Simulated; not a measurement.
## Se_O in SnO2 (P4_2/mnm), charge 0

How does the lattice of SnO2 (P4_2/mnm) respond to Se_O at charge 0, and which states lie at the filling edge? The model is a cell of 72 host atoms with 1 O taken out and 1 Se put in.

Method: plane-wave PAW DFT, r2SCAN; relaxation and single points of a defect supercell.

### 1. The structure

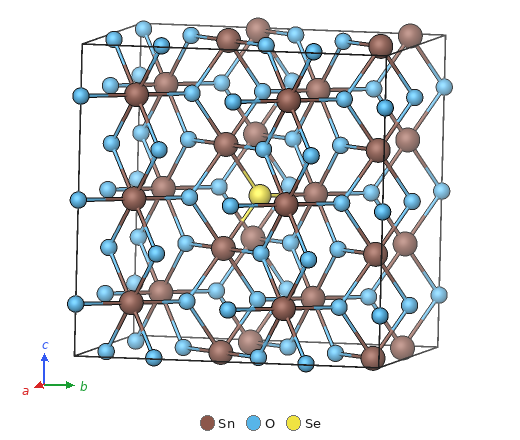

The cell as given, slightly off an axis (tin brown, oxygen blue, selenium yellow). Bonds to atoms that aren't drawn are left out. Some periodic images of atoms are drawn too.

The cell holds 72 atoms: 24 Sn, 47 O and 1 Se. Its edges and angles: a = 9.516 Å, b = 9.516 Å, c = 9.602 Å, α = 90.0°, β = 90.0°, γ = 90.0°. It derives from SnO2 (space group P4_2/mnm). Nearest the centre at fractional (0.403, 0.597, 0.500): Se28 at 0.00 Å, Sn25 at 2.06 Å, Sn62 at 2.07 Å, Sn68 at 2.07 Å, O45 at 2.61 Å, O65 at 2.92 Å, O71 at 2.92 Å, O30 at 2.92 Å.

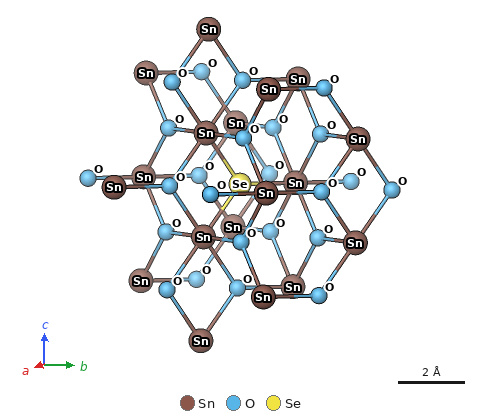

The atoms within 5 Å of the centre.

Screening for the image-charge correction: ε∞ = (4.60, 4.60, 4.91), ε0 = (13.48, 13.48, 10.42), from a response run on this crystal (DFPT, PBEsol) at that run's own cell.

The cell's shortest repeat is 9.5 Å.

### 2. Relaxing the atoms, r2SCAN

Each atom starts 0.05 Å or so off its site in a random direction: a symmetric start keeps its symmetry, and would miss off-centre moves and Jahn–Teller distortions. Forces are taken at one point at (¼, ¼, ¼).

The input, q0.relax/input.yaml:

```yaml
crystal:
  lattice:
    - [9.51550307, 0.0, 0.0]
    - [0.0, 9.51550307, 0.0]
    - [0.0, 0.0, 9.60204439]
  atoms:
    - { symbol: Sn, position: [0.25, 0.25, 0.16666667] }
    - { symbol: Sn, position: [0.0, 0.0, 0.0] }
    - { symbol: O, position: [0.09702862, 0.40297138, 0.16666667] }
    - { symbol: O, position: [0.40297138, 0.09702862, 0.16666667] }
    - { symbol: O, position: [0.15297138, 0.15297138, 0.0] }
    - { symbol: O, position: [0.34702862, 0.34702862, 0.0] }
    - { symbol: Sn, position: [0.25, 0.25, 0.5] }
    - { symbol: Sn, position: [0.0, 0.0, 0.33333333] }
    - { symbol: O, position: [0.09702862, 0.40297138, 0.5] }
    - { symbol: O, position: [0.40297138, 0.09702862, 0.5] }
    - { symbol: O, position: [0.15297138, 0.15297138, 0.33333333] }
    - { symbol: O, position: [0.34702862, 0.34702862, 0.33333333] }
    - { symbol: Sn, position: [0.25, 0.25, 0.83333333] }
    - { symbol: Sn, position: [0.0, 0.0, 0.66666667] }
    - { symbol: O, position: [0.09702862, 0.40297138, 0.83333333] }
    - { symbol: O, position: [0.40297138, 0.09702862, 0.83333333] }
    - { symbol: O, position: [0.15297138, 0.15297138, 0.66666667] }
    - { symbol: O, position: [0.34702862, 0.34702862, 0.66666667] }
    - { symbol: Sn, position: [0.25, 0.75, 0.16666667] }
    - { symbol: Sn, position: [0.0, 0.5, 0.0] }
    - { symbol: O, position: [0.09702862, 0.90297138, 0.16666667] }
    - { symbol: O, position: [0.40297138, 0.59702862, 0.16666667] }
    - { symbol: O, position: [0.15297138, 0.65297138, 0.0] }
    - { symbol: O, position: [0.34702862, 0.84702862, 0.0] }
    - { symbol: Sn, position: [0.25, 0.75, 0.5] }
    - { symbol: Sn, position: [0.0, 0.5, 0.33333333] }
    - { symbol: O, position: [0.09702862, 0.90297138, 0.5] }
    - { symbol: Se, position: [0.40297138, 0.59702862, 0.5] }
    - { symbol: O, position: [0.15297138, 0.65297138, 0.33333333] }
    - { symbol: O, position: [0.34702862, 0.84702862, 0.33333333] }
    - { symbol: Sn, position: [0.25, 0.75, 0.83333333] }
    - { symbol: Sn, position: [0.0, 0.5, 0.66666667] }
    - { symbol: O, position: [0.09702862, 0.90297138, 0.83333333] }
    - { symbol: O, position: [0.40297138, 0.59702862, 0.83333333] }
    - { symbol: O, position: [0.15297138, 0.65297138, 0.66666667] }
    - { symbol: O, position: [0.34702862, 0.84702862, 0.66666667] }
    - { symbol: Sn, position: [0.75, 0.25, 0.16666667] }
    - { symbol: Sn, position: [0.5, 0.0, 0.0] }
    - { symbol: O, position: [0.59702862, 0.40297138, 0.16666667] }
    - { symbol: O, position: [0.90297138, 0.09702862, 0.16666667] }
    - { symbol: O, position: [0.65297138, 0.15297138, 0.0] }
    - { symbol: O, position: [0.84702862, 0.34702862, 0.0] }
    - { symbol: Sn, position: [0.75, 0.25, 0.5] }
    - { symbol: Sn, position: [0.5, 0.0, 0.33333333] }
    - { symbol: O, position: [0.59702862, 0.40297138, 0.5] }
    - { symbol: O, position: [0.90297138, 0.09702862, 0.5] }
    - { symbol: O, position: [0.65297138, 0.15297138, 0.33333333] }
    - { symbol: O, position: [0.84702862, 0.34702862, 0.33333333] }
    - { symbol: Sn, position: [0.75, 0.25, 0.83333333] }
    - { symbol: Sn, position: [0.5, 0.0, 0.66666667] }
    - { symbol: O, position: [0.59702862, 0.40297138, 0.83333333] }
    - { symbol: O, position: [0.90297138, 0.09702862, 0.83333333] }
    - { symbol: O, position: [0.65297138, 0.15297138, 0.66666667] }
    - { symbol: O, position: [0.84702862, 0.34702862, 0.66666667] }
    - { symbol: Sn, position: [0.75, 0.75, 0.16666667] }
    - { symbol: Sn, position: [0.5, 0.5, 0.0] }
    - { symbol: O, position: [0.59702862, 0.90297138, 0.16666667] }
    - { symbol: O, position: [0.90297138, 0.59702862, 0.16666667] }
    - { symbol: O, position: [0.65297138, 0.65297138, 0.0] }
    - { symbol: O, position: [0.84702862, 0.84702862, 0.0] }
    - { symbol: Sn, position: [0.75, 0.75, 0.5] }
    - { symbol: Sn, position: [0.5, 0.5, 0.33333333] }
    - { symbol: O, position: [0.59702862, 0.90297138, 0.5] }
    - { symbol: O, position: [0.90297138, 0.59702862, 0.5] }
    - { symbol: O, position: [0.65297138, 0.65297138, 0.33333333] }
    - { symbol: O, position: [0.84702862, 0.84702862, 0.33333333] }
    - { symbol: Sn, position: [0.75, 0.75, 0.83333333] }
    - { symbol: Sn, position: [0.5, 0.5, 0.66666667] }
    - { symbol: O, position: [0.59702862, 0.90297138, 0.83333333] }
    - { symbol: O, position: [0.90297138, 0.59702862, 0.83333333] }
    - { symbol: O, position: [0.65297138, 0.65297138, 0.66666667] }
    - { symbol: O, position: [0.84702862, 0.84702862, 0.66666667] }
  host:
    repeats: [2, 2, 3]
    atoms:
      - { symbol: Sn, position: [0.5, 0.5, 0.5] }
      - { symbol: Sn, position: [0.0, 0.0, 0.0] }
      - { symbol: O, position: [0.19405723, 0.80594277, 0.5] }
      - { symbol: O, position: [0.80594277, 0.19405723, 0.5] }
      - { symbol: O, position: [0.30594277, 0.30594277, 0.0] }
      - { symbol: O, position: [0.69405723, 0.69405723, 0.0] }
basis:
  ecutwfc: 500
  xc_grid: 2
hamiltonian:
  xc: r2scan
  pseudopotentials: { kind: paw, paw: { folder: soft_1 } }
kpoints:
  mp_grid: { grid: [1, 1, 1], shift: [0.25, 0.25, 0.25] }
scf:
  occupations: { method: fixed }
  max_iter: 100
output:
  forces: true
  charged_corrections:
    epsilon: [4.6, 4.6, 4.91]
    static_epsilon: [13.48, 13.48, 10.42]
    defect_position: [0.402971, 0.597029, 0.5]
relax:
  f_tol: 0.02
  max_steps: 80
  random_displacement: { amplitude: 0.05, seed: 2844 }
checkpoint:
  write: "../q0.relax.run"
  compress: false
  write_wavefunctions: true
  write_every: 100000
```

On the command line:

```bash
dft run input.yaml --threads 4 --pin off --max-ram 15073MiB --backend cpu --events-out ev --progress --plain --runs-dir out
```

Numbers of over 12 decimals in the logs are rounded to 6 here.

The program printed:

```text
[... repeated set-up lines and file paths are left out, and long positions are rounded to six places ...]
Engine: dft, x86_64-unknown-linux-gnu
Pseudopotentials: kind: paw
Pseudopotential: Sn, paw, valence charge 14, recommended cutoff 500 eV (meta_gga), soft_1/Sn.paw
Pseudopotential: O, paw, valence charge 6, recommended cutoff 500 eV (meta_gga), soft_1/O.paw
Pseudopotential: Se, paw, valence charge 16, recommended cutoff 500 eV (meta_gga), soft_1/Se.paw
Functional definition: r2SCAN
  parameter k0 = 0.174
  parameter k1 = 0.065
  parameter a1 = 4.9479
  exchange = r2scan_x(k0 = k0, k1 = k1, a1 = a1)
  correlation = r2scan_c
Crystal: 72 atoms, lattice volume = 869.415 Å³
Basis set: ecut = 500 eV, 22119 PW (Γ), exchange–correlation on 144×144×144 points (8 copies of the dense FFT grid, shifted against one another)
Bands: 389, of which v1, the nominal top of the filled ones, is band 317 counted from 1 (316 counted from 0)
Symmetry: 1 space group operations
k-points: 1
Non-local potential: Sn, projectors of the file, l = 0: 2, l = 1: 2, l = 2: 2, l = 3: 1
Non-local potential: O, projectors of the file, l = 0: 2, l = 1: 2, l = 2: 1
Non-local potential: Se, projectors of the file, l = 0: 2, l = 1: 2, l = 2: 3, l = 3: 1
PAW form: soft (Blöchl's): semilocal exchange-correlation on the pseudo side does not see the compensation charge
PAW frozen core: Sn, regenerated for the run's functional (the file was generated under x = pbe(κ = 0.804, μ = 0.219515), c = pbe(β = 0.066725))
PAW frozen core: O, regenerated for the run's functional (the file was generated under x = pbe(κ = 0.804, μ = 0.219515), c = pbe(β = 0.066725))
PAW frozen core: Se, regenerated for the run's functional (the file was generated under x = pbe(κ = 0.804, μ = 0.219515), c = pbe(β = 0.066725))
PAW one-centre angular grid: Sn, 590 points (default); XC on 160 Gauss nodes
PAW one-centre angular grid: O, 302 points (default); XC on 160 Gauss nodes
PAW one-centre angular grid: Se, 590 points (default); XC on 160 Gauss nodes
Initial density: superposition of atomic densities (chi_scale 0.1, normalization cell, long waves kept (reshape's long-wave potential 0.36 eV rms))
Initial wavefunctions: pseudopotential atomic-orbital guess
Functional: x = r2scan, c = r2scan; τ floored in thin density (d = 2e-4 eV/Å³)
SCF iter   1: F=—  HF=-177133.410369 eV  |F-HF|=—  |Δ(HF+E_count)|=         —  Δρ=8.29e-2  dr2=5.00e1  dr2_τ=6.13e0  ethr=3.10e-3  ⟨swp⟩=5.0  Hψ=1321  notcnv=0  defer=68
preconditioner: auto → Resta (q_TF=auto, 2.588 Å⁻¹)  ε∞=3.2  [insulator: Δε(μ)=3.082 eV  Ē_g=21.060 eV  n_scr=250 (ndim 8)  ℏωp=31.5 eV  f_vac=0.000  ε∞_Penn≈3.2]
SCF iter   2: F=—  HF=-177128.357816 eV  |F-HF|=—  |Δ(HF+E_count)|=    5.05e0  Δρ=4.09e-2  dr2=8.60e0  dr2_τ=7.48e-1  ethr=3.10e-3  ⟨swp⟩=2.0  Hψ=744  notcnv=0  defer=69
SCF iter   3: F=—  HF=-177129.667894 eV  |F-HF|=—  |Δ(HF+E_count)|=    1.31e0  Δρ=1.30e-2  dr2=1.23e0  dr2_τ=9.67e-2  ethr=1.36e-3  ⟨swp⟩=3.0  Hψ=639  notcnv=0  defer=69
SCF iter   4: F=—  HF=-177129.747542 eV  |F-HF|=—  |Δ(HF+E_count)|=   7.96e-2  Δρ=2.95e-3  dr2=4.02e-2  dr2_τ=5.82e-3  ethr=1.94e-4  ⟨swp⟩=3.0  Hψ=737  notcnv=0  defer=70
SCF iter   5: F=—  HF=-177129.764578 eV  |F-HF|=—  |Δ(HF+E_count)|=   1.70e-2  Δρ=7.82e-4  dr2=3.63e-3  dr2_τ=4.35e-4  ethr=6.35e-6  ⟨swp⟩=2.0  Hψ=640  notcnv=0  defer=70
SCF iter   6: F=—  HF=-177129.766403 eV  |F-HF|=—  |Δ(HF+E_count)|=   1.83e-3  Δρ=4.10e-4  dr2=1.07e-3  dr2_τ=1.36e-4  ethr=5.73e-7  ⟨swp⟩=2.0  Hψ=640  notcnv=0  defer=70
SCF iter   7: F=—  HF=-177129.766332 eV  |F-HF|=—  |Δ(HF+E_count)|=   7.11e-5  Δρ=7.17e-5  dr2=3.64e-5  dr2_τ=3.99e-6  ethr=1.69e-7  ⟨swp⟩=2.0  Hψ=638  notcnv=0  defer=70
SCF iter   8: F=-177129.766346 eV  HF=-177129.766350 eV  |F-HF|=4.05e-6  |Δ(HF+E_count)|=   1.80e-5  Δρ=2.86e-5  dr2=5.95e-6  dr2_τ=6.21e-7  ethr=1.58e-9  ⟨swp⟩=5.0  Hψ=1462  notcnv=0
SCF 1 converged in 8 iterations: F = -177129.766346 eV  dr2 = 5.95e-6
  greatest PAW one-centre occupation: 1.000 electrons in one spin orbital (limit 2), on the Se atom at site 27 (counted from 0), in its partial waves of l = 2
relax step   1: F+E_penalty+E_count = -177129.76634610 eV  Δ(F+E_penalty+E_count) = +0.000e0 eV  max|allowed force component| = 1.202e1 eV/Å  Δτ_max = 0.0000 Å  (8 SCF iters, dr2 threshold 1.00e-5 eV, accepted)
[... the SCF cycles and remarks between the steps are left out from here to the last step ...]
relax step   2: F+E_penalty+E_count = -177135.27678918 eV  Δ(F+E_penalty+E_count) = -5.510e0 eV  max|allowed force component| = 3.007e0 eV/Å  Δτ_max = 0.1964 Å  (6 SCF iters, dr2 threshold 1.00e-4 eV, accepted)
relax step   3: F+E_penalty+E_count = -177136.77463676 eV  Δ(F+E_penalty+E_count) = -1.498e0 eV  max|allowed force component| = 1.124e0 eV/Å  Δτ_max = 0.1629 Å  (7 SCF iters, dr2 threshold 1.00e-4 eV, accepted)
relax step   4: F+E_penalty+E_count = -177137.03426332 eV  Δ(F+E_penalty+E_count) = -2.596e-1 eV  max|allowed force component| = 4.645e-1 eV/Å  Δτ_max = 0.2000 Å  (5 SCF iters, dr2 threshold 7.90e-5 eV, accepted)
relax step   5: F+E_penalty+E_count = -177137.13491635 eV  Δ(F+E_penalty+E_count) = -1.007e-1 eV  max|allowed force component| = 3.027e-1 eV/Å  Δτ_max = 0.2000 Å  (6 SCF iters, dr2 threshold 3.01e-5 eV, accepted)
relax step   6: F+E_penalty+E_count = -177137.15905692 eV  Δ(F+E_penalty+E_count) = -2.414e-2 eV  max|allowed force component| = 2.267e-1 eV/Å  Δτ_max = 0.1060 Å  (6 SCF iters, dr2 threshold 1.57e-5 eV, accepted)
relax step   7: F+E_penalty+E_count = -177137.17225853 eV  Δ(F+E_penalty+E_count) = -1.320e-2 eV  max|allowed force component| = 2.212e-2 eV/Å  Δτ_max = 0.0308 Å  (5 SCF iters, dr2 threshold 2.18e-5 eV, accepted)
relax step   8: F+E_penalty+E_count = -177137.17226408 eV  Δ(F+E_penalty+E_count) = -5.549e-6 eV  max|allowed force component| = 2.180e-2 eV/Å  Δτ_max = 0.0000 Å  (4 SCF iters, accepted)
SCF iter   1: F=—  HF=-177137.171133 eV  |F-HF|=—  |Δ(HF+E_count)|=         —  Δρ=2.77e-4  dr2=3.18e-4  dr2_τ=2.91e-3  ethr=3.09e-7  ⟨swp⟩=5.0  Hψ=870  notcnv=0  defer=70
SCF iter   2: F=—  HF=-177137.171361 eV  |F-HF|=—  |Δ(HF+E_count)|=   2.28e-4  Δρ=1.29e-4  dr2=6.85e-5  dr2_τ=4.67e-6  ethr=5.02e-8  ⟨swp⟩=2.0  Hψ=735  notcnv=0  defer=68
SCF iter   3: F=—  HF=-177137.172439 eV  |F-HF|=—  |Δ(HF+E_count)|=   1.08e-3  Δρ=3.75e-5  dr2=7.89e-6  dr2_τ=1.08e-6  ethr=1.08e-8  ⟨swp⟩=2.0  Hψ=633  notcnv=0  defer=68
SCF iter   4: F=—  HF=-177137.172444 eV  |F-HF|=—  |Δ(HF+E_count)|=   4.49e-6  Δρ=2.12e-5  dr2=2.98e-6  dr2_τ=3.75e-7  ethr=1.24e-9  ⟨swp⟩=2.0  Hψ=638  notcnv=0  defer=68
SCF iter   5: F=—  HF=-177137.172443 eV  |F-HF|=—  |Δ(HF+E_count)|=   3.70e-7  Δρ=4.11e-6  dr2=1.45e-7  dr2_τ=1.31e-8  ethr=4.71e-10  ⟨swp⟩=2.0  Hψ=638  notcnv=0  defer=68
SCF iter   6: F=-177137.172443 eV  HF=-177137.172443 eV  |F-HF|=4.66e-9  |Δ(HF+E_count)|=   2.48e-8  Δρ=1.31e-6  dr2=9.94e-9  dr2_τ=1.09e-9  ethr=1.58e-11  ⟨swp⟩=4.0  Hψ=1172  notcnv=0
SCF 9 converged in 6 iterations: F = -177137.172443 eV  dr2 = 9.94e-9
relax step   9: F+E_penalty+E_count = -177137.17244340 eV  Δ(F+E_penalty+E_count) = -1.793e-4 eV  max|allowed force component| = 8.574e-3 eV/Å  Δτ_max = 0.0039 Å  (6 SCF iters, accepted)
NSCF: frozen V_eff on 1 k-points
the band table was solved once a step of the walk had ended and its energy, with any forces and stress, was formed, with the checks that follow a solve (1675 applications of the Hamiltonian). They found nothing against the state; [...]
iter 1 solved again at ethr=1.59e-12 eV; its pass at ethr=3.10e-3 eV (dr2=1.01e-8 eV) is discarded
SCF iter   1: F=—  HF=-177137.172443 eV  |F-HF|=—  |Δ(HF+E_count)|=         —  Δρ=1.31e-6  dr2=9.92e-9  dr2_τ=1.08e-9  ethr=1.59e-12  ⟨swp⟩=2.0  Hψ=1358  notcnv=0
SCF iter   2: F=-177137.172443 eV  HF=-177137.172443 eV  |F-HF|=2.39e-9  |Δ(HF+E_count)|=   5.33e-9  Δρ=7.27e-7  dr2=3.15e-9  dr2_τ=2.01e-10  ethr=1.56e-12  ⟨swp⟩=3.0  Hψ=1027  notcnv=0
SCF 10 converged in 2 iterations: F = -177137.172443 eV  dr2 = 3.15e-9
NSCF: frozen V_eff on 1 k-points
the band table was solved once a step of the walk had ended and its energy, with any forces and stress, was formed, with the checks that follow a solve (1210 applications of the Hamiltonian). They found nothing against the state; [...]
SCF converged after 2 iterations
Free energy (F): -177137.172443 eV
Harris-Foulkes:  -177137.172443 eV  (|F-HF|=2.39e-9)
Internal energy: -177137.172443 eV  (E = F + TS)
E sigma→0 (E₀):  -177137.172443 eV
Fermi energy:    9.787109 eV
--- Per-component energies (eV) ---
  E_band       = -2131.170000
  E_kinetic    = 12221.771414
  E_local      = -40049.761364  (includes V_loc(G=0)·N_el)
  E_nonlocal   = 5571.632437
  E_hartree    = 18557.409032
  E_xc         = -6173.629866
  E_vxc        = -6917.431667  (∫ρ·V_xc dr)
  E_paw        = -115499.612674  (= ΣΔE_a)
  E_vpaw       = -10503.681172  (= ΣTr[D̂ρ^β])
  E_aug_tail   = 0.014884  (compensation charges beyond the density's cutoff)
  E_vtau       = 431.467318  (kinetic-family band-sum trace: ∫τ·v_τ [+ j·A + Jᵃ·Aᵃ] dr)
  E_ewald      = -51779.378024
  E_core_change = 14.381716  (= ΣΔE_core)
  E_smearing   = -0.000000  (= −TS)
  E_closure    = -0.000000  (closes the sum)
  Σ components = -177137.172443   (vs F -177137.172443, Δ=0.00e0)
--- Forces (eV/Å), atoms counted from 1 ---
  atom   1  Sn     0.00270730     0.00065718     0.00112886
  atom   2  Sn     0.00005012     0.00105371    -0.00015739
  [... 22 atoms left out ...]
  atom  25  Sn     0.00600452    -0.00627342    -0.00124846
  [... 2 atoms left out ...]
  atom  28  Se    -0.00450869     0.00857495     0.00442201
  atom  29  O     -0.00033715     0.00010491    -0.00238917
  [... 5 atoms left out ...]
  atom  35  O     -0.00020157    -0.00065271     0.00102904
  atom  36  O      0.00045014     0.00260973     0.00024651
  [... 8 atoms left out ...]
  atom  45  O      0.00067464     0.00152646    -0.00030692
  [... 16 atoms left out ...]
  atom  62  Sn     0.00068375    -0.00180323    -0.00139945
  [... 2 atoms left out ...]
  atom  65  O     -0.00056129    -0.00014842     0.00043473
  [... 2 atoms left out ...]
  atom  68  Sn     0.00022576    -0.00033617     0.00232321
  [... 2 atoms left out ...]
  atom  71  O      0.00034057     0.00005823    -0.00042163
  [... 1 atom left out ...]
  max |Σ_I F_I| component: 1.05e-3 eV/Å
--- Band table (eV) ---
  k-point 0: bands = ["-37.1008", "-37.1005", "-37.0204", "-36.9752", [... 381 left out ...] "20.9874", "21.0609", "21.1334", "21.1662"]
--- Relaxed structure (9 steps of the walk, 9 accepted, 0 SCFs on fresh bases) ---
  F+E_penalty+E_count = -177137.17244340 eV   max|allowed force component| = 8.574e-3 eV/Å
  atoms:
    - { symbol: Sn, position: [0.251754, 0.247631, 0.165882] }
    - { symbol: Sn, position: [0.003005, -0.001359, 9.14873599708903e-5] }
    [... 22 atoms left out ...]
    - { symbol: Sn, position: [0.235210, 0.784274, 0.500071] }
    [... 2 atoms left out ...]
    - { symbol: Se, position: [0.350765, 0.562581, 0.500072] }
    - { symbol: O, position: [0.136091, 0.671158, 0.330561] }
    [... 5 atoms left out ...]
    - { symbol: O, position: [0.135868, 0.671447, 0.669653] }
    - { symbol: O, position: [0.343751, 0.855785, 0.670263] }
    [... 8 atoms left out ...]
    - { symbol: O, position: [0.609315, 0.402734, 0.500038] }
    [... 16 atoms left out ...]
    - { symbol: Sn, position: [0.516924, 0.488973, 0.323085] }
    [... 2 atoms left out ...]
    - { symbol: O, position: [0.657383, 0.652397, 0.332387] }
    [... 2 atoms left out ...]
    - { symbol: Sn, position: [0.516898, 0.488737, 0.677050] }
    [... 2 atoms left out ...]
    - { symbol: O, position: [0.657324, 0.652323, 0.667768] }
    [... 1 atom left out ...]
```

Run time: 3.3 min. Hardware: 4 threads of Intel Xeon 6975P-C (Granite Rapids), shared host; peak memory 2.9 GiB; 12 min of CPU time.

The steps of the relaxation:

```csv
step,energy less that of the first step (eV),largest force component (eV/Å)
1,0.0000,12.0187
2,-5.5104,3.0072
3,-7.0083,1.1237
4,-7.2679,0.4645
5,-7.3686,0.3027
6,-7.3927,0.2267
7,-7.4059,0.0221
8,-7.4059,0.0218
9,-7.4061,0.0086
```

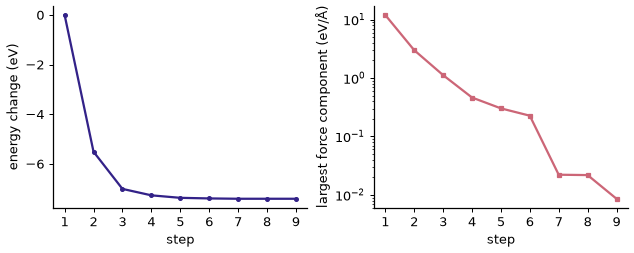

Energy and largest force along the relaxation.

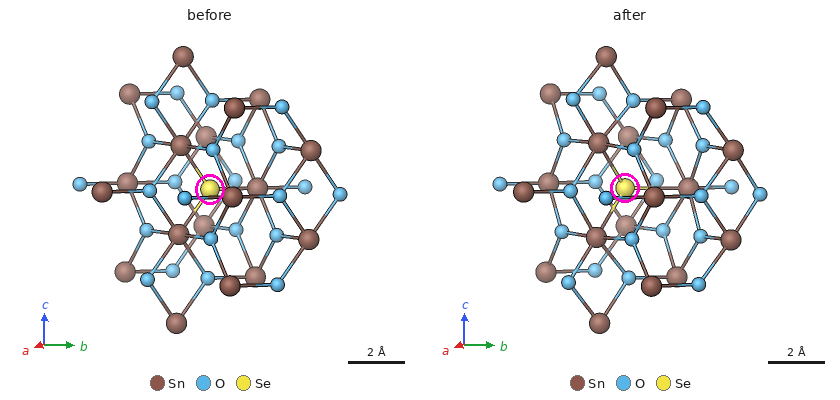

Before and after: the atoms that start within 5 Å of the centre. Se28, which moves most, is ringed if it is among them.

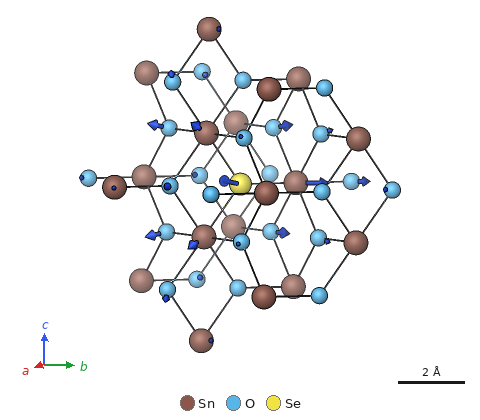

Displacements in the relaxation from the typed sites near the centre, exaggerated, the mean shift taken out; the longest in the cell stands for 0.60 Å.

The atoms that moved most (Å, from the sites as typed, ahead of the random displacement, the mean shift of all atoms taken out):

```csv
atom,dx,dy,dz,length
Se28,-0.498,-0.332,0.000,0.599
Sn25,-0.142,0.322,0.000,0.352
O18,0.153,-0.205,0.053,0.261
O12,0.149,-0.199,-0.052,0.254
O35,-0.164,0.172,0.028,0.239
O29,-0.162,0.169,-0.027,0.236
Sn68,0.159,-0.111,0.099,0.218
Sn62,0.159,-0.109,-0.099,0.217
```

The largest force component ends at 0.0086 eV/Å, within the tolerance of 0.02 eV/Å. The energy fell by 7.41 eV, counted from the randomly displaced start.

Neighbours of Se28 at the end:

```csv
atom,distance (Å)
Sn25,2.379
Sn62,2.425
Sn68,2.425
O12,2.791
O18,2.796
O29,2.809
O35,2.812
O45,2.892
O9,2.918
```

(Continued in part 2 of 2.)

[Logs are printed without paths, hosts, clocks, repeated set-up lines and the standing remarks that a program may print on its own settings, such as how far it seeks lower states.]

[Hosts, paths, dates, database ids (printed as entryN), source tags and the programs' standing remarks are cut or masked in the printed files.]

[A defect's name tells the site on which it was built; relaxed atoms can leave that site.]

[For some hosts the program warned that the k-mesh of the response run may be too coarse for force constants and the static dielectric constant; such warnings are not shown here.]
